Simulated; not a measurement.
# Mo2N: under pressure, part 2 of 3

This session takes Mo2N and sets out to follow cell and modes under pressure.

DFT PBE, scalar-relativistic, plane waves, PAW. The steps go on from the part before.

## (3) A further run, with the input changed

input.yaml reads:

```yaml
crystal:
  lattice:
    - [-2.1233658668, 2.1233658668, 4.0052446545]
    - [2.1233658668, -2.1233658668, 4.0052446545]
    - [2.1233658668, 2.1233658668, -4.0052446545]
  atoms:
    - { symbol: Mo, position: [0.2612230431, 0.2612230431, 0.0] }
    - { symbol: Mo, position: [0.0112230431, 0.5112230431, 0.5] }
    - { symbol: Mo, position: [0.4887769569, 0.9887769569, 0.5] }
    - { symbol: Mo, position: [0.7387769569, 0.7387769569, 0.0] }
    - { symbol: "N", position: [0.0, 0.0, 0.0] }
    - { symbol: "N", position: [0.75, 0.25, 0.5] }
basis:
  ecutwfc: 420
kpoints:
  mp_grid: { grid: [12, 12, 12] }
hamiltonian:
  xc: pbe
scf:
  occupations: { method: fermi_dirac, width: 0.15 }
  max_iter: 1
output:
  forces: true
  eigenvalues: true
  stress: true
```

The run is started by

```
> dft run input.yaml --threads 2 --pin off --max-ram 7168MiB --backend cpu --events-out ev --progress --plain --runs-dir out
```

Standard output:

```text
Warning: RAYON_NUM_THREADS=2 ignored (pool sized by the plan → 2); use --threads N
band count auto-derived: 41 (N_el = 66.0; filled up to band 33; 40 by the electrons, moments and atoms)
Engine: dft, aarch64-unknown-linux-gnu
Pseudopotentials: kind: paw
Pseudopotential: Mo, paw, valence charge 14, recommended cutoff 420 eV (normal), Mo.paw
Pseudopotential: N, paw, valence charge 5, recommended cutoff 420 eV (normal), N.paw
Functional definition: PBE
  parameter kappa = 0.804
  parameter beta = 0.06672455060314922
  exchange = pbe_x(kappa = kappa, mu = beta*pi^2/3)
  correlation = pbe_c(beta = beta)
Crystal: 6 atoms, lattice volume = 72.234 Å³
Basis set: ecut = 420 eV, 1389 PW (Γ), exchange–correlation on 72×72×72 points (8 copies of the dense FFT grid, shifted against one another)
Bands: 41, of which v1, the nominal top of the filled ones, is band 33 counted from 1 (32 counted from 0)
Symmetry: 16 space group operations
Space group: I41/amd (ITA 141), of the structure as read, at distance tolerance 4.2e-5 Å
k-points: 163 of 1728
Non-local potential: Mo, projectors of the file, l = 0: 3, l = 1: 2, l = 2: 2, l = 3: 1
Non-local potential: N, projectors of the file, l = 0: 2, l = 1: 2, l = 2: 1
PAW form: soft (Blöchl's): semilocal exchange-correlation on the pseudo side does not see the compensation charge
PAW one-centre angular grid: Mo, 590 points (default); XC on 64 Gauss nodes
PAW one-centre angular grid: N, 110 points (default); XC on 64 Gauss nodes
Initial density: superposition of atomic densities (neutral atoms: chi_scale 0, normalization atom), corrected by the library's trained network
Initial wavefunctions: pseudopotential atomic-orbital guess
Functional: x = pbe(κ = 0.804, μ = 0.2195149727645171), c = pbe(β = 0.06672455060314922)
SCF iter   1: F=—  HF=-20593.858098 eV  |F-HF|=—  |Δ(HF+E_count)|=         —  Δρ=4.64e-3  dr2=5.93e-3  ethr=1.77e-3  ⟨swp⟩=4.1  Hψ=55948  notcnv=0
preconditioner: auto → Kerker (q_TF=auto, 2.688 Å⁻¹)  [metal: Δε(μ)=0.008 eV  Ē_g=7.189 eV  σ=0.150 eV  W_gap=0.01  n_scr=22 (ndim 8)  ℏωp=25.5 eV  f_vac=0.000  D(μ)=4.00/eV (n_scr^D=36)]
Error: did not converge after 1 iterations: dr2 = 5.93e-3 (threshold 1.00e-7), under the density mixer `msr1`, which `scf.mixing.algorithm: auto` chose by the deck's other keys (type `scf.mixing.algorithm: msr1` to keep it); raise `scf.max_iter`, which need not help a stalled SCF, or adjust the mixing (`scf.mixing`) or, under a smearing, its width (`scf.occupations.width`, in either direction: another width is another result); this SCF holds its density and magnetisation to the symmetry operations that it keeps, and cannot end on a state that breaks one of them: if the state sought breaks one, re-run with `crystal.symmetry.detect: false`, without `crystal.symmetry.time_reversal: true`, on a non-collinear deck whose state breaks time reversal, with `crystal.symmetry.time_reversal: false` beside it (there exact exchange or a DFT+U term alone can polarise the run; a magnetic state wants starting moments), where the deck allows it (that run may end on another state, and need not converge either); this run sums exchange and correlation on more points than the dense box has (`basis.xc_grid`), where a deck that converges on the dense box may not converge: try another level (where the key is left out runs that use forces, runs that use the stress, dielectric runs by a finite field, finite-displacement phonons, runs of phonons.displacement_patterns under a GGA or a meta-GGA, phonons by method: dfpt, dielectric runs by the response, runs on support functions, runs on PAW files under a meta-GGA or a hybrid on one, runs at kind: all_electron or under a hybrid on a GGA, runs under a text's formulas of a gradient, and runs on PAW files that evaluate rPW86 or Becke's exchange or LYP's correlation can take a finer level, which can go by the root key accuracy; a number is taken as typed), or, where it is served, `1`, the dense box, on which forces and the stress change with where the atoms sit on the grid; a lower level also moves a field's Born charges, by the response (dielectric, § Limitations, in the input reference) or by a finite field; under a meta-GGA, try another mixer (`scf.mixing.algorithm: anderson` or `broyden`); mind that the stability of the state on which such a run converges can go unchecked at the default of `scf.lower_state_search`; see `basis.xc_grid`, Limitations — the other mixer that `auto` picks from is left to try (`scf.mixing.algorithm: broyden`); it can need more iterations, either can converge an SCF that the other leaves open, and the two can end on different states; the input reference at `scf.mixing.algorithm` says more, and from which start to try it
```

Run time: 6.3 s. Hardware: 2 threads of Arm Neoverse V1, shared host; peak memory 0.56 GiB.

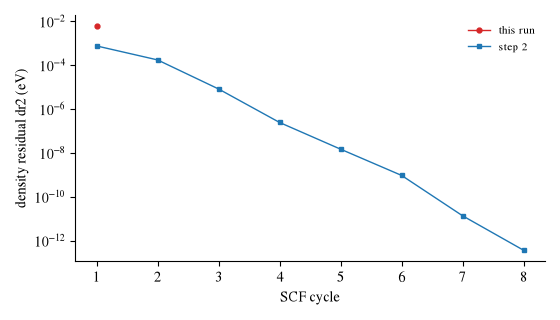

Convergence of the two runs.

## (4) Reading the log

No self-consistency after 1 cycle. The density residual dr2 stood at 0.00593 eV (threshold 1.0e-7). Nothing that it prints is a result.

In the input, scf.max_iter is 1. The limit on iterations ended the loop before it was done.

What to do: delete scf.max_iter (the default then holds).

## (5) Phonons at Γ at 2 GPa

input.yaml reads:

```yaml
crystal:
  lattice:
    - [-2.1233658668, 2.1233658668, 4.0052446545]
    - [2.1233658668, -2.1233658668, 4.0052446545]
    - [2.1233658668, 2.1233658668, -4.0052446545]
  atoms:
    - { symbol: Mo, position: [0.2612230431, 0.2612230431, 0.0] }
    - { symbol: Mo, position: [0.0112230431, 0.5112230431, 0.5] }
    - { symbol: Mo, position: [0.4887769569, 0.9887769569, 0.5] }
    - { symbol: Mo, position: [0.7387769569, 0.7387769569, 0.0] }
    - { symbol: "N", position: [0.0, 0.0, 0.0] }
    - { symbol: "N", position: [0.75, 0.25, 0.5] }
basis:
  ecutwfc: 420
kpoints:
  mp_grid: { grid: [12, 12, 12] }
hamiltonian:
  xc: pbe
scf:
  occupations: { method: fermi_dirac, width: 0.15 }
output:
  eigenvalues: true
phonons:
  method: dfpt
  eigenvectors: true
```

The run is started by

```
> dft run input.yaml --threads 2 --pin off --max-ram 7168MiB --backend cpu --events-out ev --progress --plain --runs-dir out
```

Standard output (excerpt; [...] marks lines left out):

```text
Warning: RAYON_NUM_THREADS=2 ignored (pool sized by the plan → 2); use --threads N
band count auto-derived: 41 (N_el = 66.0; filled up to band 33; 40 by the electrons, moments and atoms)
zone centre: on kpoints.mp_grid the ground state, and the responses unless they are solved on pairs of k-points, stand on 280 of the mesh's 1728 k-points, reduced under 4 symmetry operations, with k and −k counted as one. Each operation leaves every solved displacement unchanged or reverses it
[...]
  k mesh reduced under 4 symmetry operations, with k and −k counted as one. Each operation leaves every solved displacement unchanged or reverses it
  ASR residual: 1.868e-3 → 0.000e0 eV/Å²; symmetrization residual: 3.882e-6 eV/Å²
  ASR residual per site (eV/Å²): 1.87e-3 1.87e-3 1.87e-3 1.87e-3 1.89e-4 1.89e-4
  Γ frequencies (cm⁻¹): -25.09 0.00 0.00 0.00 114.01 114.01 166.69 166.69 173.36 173.36 208.22 215.51 382.23 382.23 402.82 402.82 576.67 613.14
  non-analytic LO–TO correction: not included (Born effective charges unavailable; polar crystals: no LO–TO splitting at Γ)
```

Run time: 5.8 min. Hardware: 2 threads of Arm Neoverse V1, shared host; peak memory 2.5 GiB.

The optical modes at Γ, the three translations left out (i: imaginary):

```csv
cm⁻¹,modes
25i,1
114,2
167,2
173,2
208,1
216,1
382,2
403,2
577,1
613,1
```

(Part 2 of 3 ends here.)
